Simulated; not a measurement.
# Charge states of La_i in La₂O₃

A La interstitial, placed in a void with 4 neighbours (La_i) in La₂O₃ (P3̄m1), in a supercell of 90 atoms. The total energies were computed with r²SCAN, at geometries from PBEsol. Zero on the horizontal axis is the valence edge.

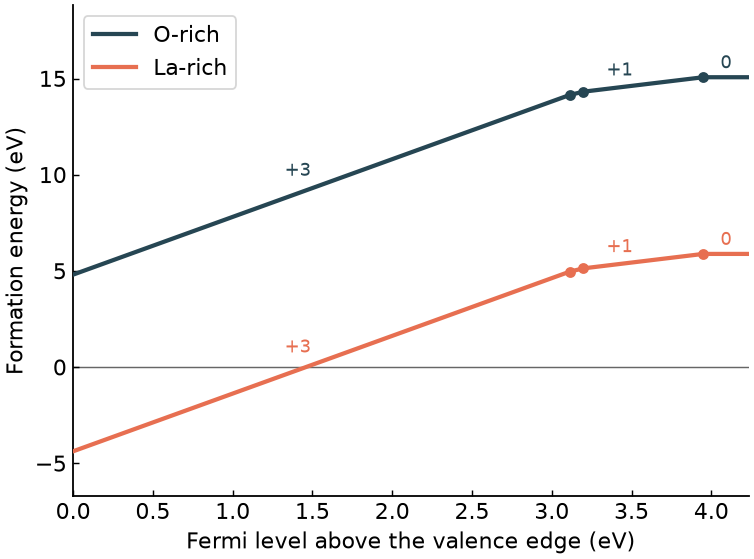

As the Fermi level rises through the gap, the lowest state goes +3 → +2 → +1 → 0. The transition levels are ε(+3/+2) = 3.11 eV, ε(+2/+1) = 3.20 eV and ε(+1/0) = 3.95 eV, counted from the valence edge. The range of +2 is narrower than the shift that the finite-size corrections give these levels, so it is uncertain. Going from O-rich to La-rich conditions lowers all formation energies by 9.18 eV and leaves the transition levels where they are. Under La-rich conditions the energy falls below zero for some positions of the Fermi level, where the crystal would take up the defect by itself. Each limit is set by that element alone; where another compound of these elements is stable, the true range is narrower. Charge states from +3 to 0 were run. Only this site was run; in some charge states another one may be lower. The corrections for finite cell size reach 1.59 eV. The gap is 4.23 eV in r²SCAN, as a rule still less than the measured one.

Measured cost of this study's runs, whether or not they are used above, all on 4 threads of Arm Neoverse V2, shared host:

| run | level | formula | atoms | charge | k-mesh | cutoff | wall time |
| --- | --- | --- | --- | --- | --- | --- | --- |
| SCF | r2SCAN, spin-polarised | La37O54 | 91 | 0 | 1×1×1 | 500 eV | 6.3 min |
| SCF | r2SCAN | La37O54 | 91 | +1 | 1×1×1 | 500 eV | 3.4 min |
| SCF | r2SCAN, spin-polarised | La37O54 | 91 | +2 | 1×1×1 | 500 eV | 6.5 min |
| SCF | r2SCAN | La37O54 | 91 | +3 | 1×1×1 | 500 eV | 2.3 min |
| SCF | r2SCAN, spin-polarised | La37O54 | 91 | +1 | 1×1×1 | 500 eV | 6.2 min |
| SCF and bands | r2SCAN | La2O3 | 5 | 0 | 3×3×2 | 500 eV | 26 s |
| place-levels (post-processing) | r2SCAN | La37O54 | 91 | 0 | – | – | 0.33 s |

Each time is that of one step. Some steps read the files of earlier runs, which need not all be listed here.
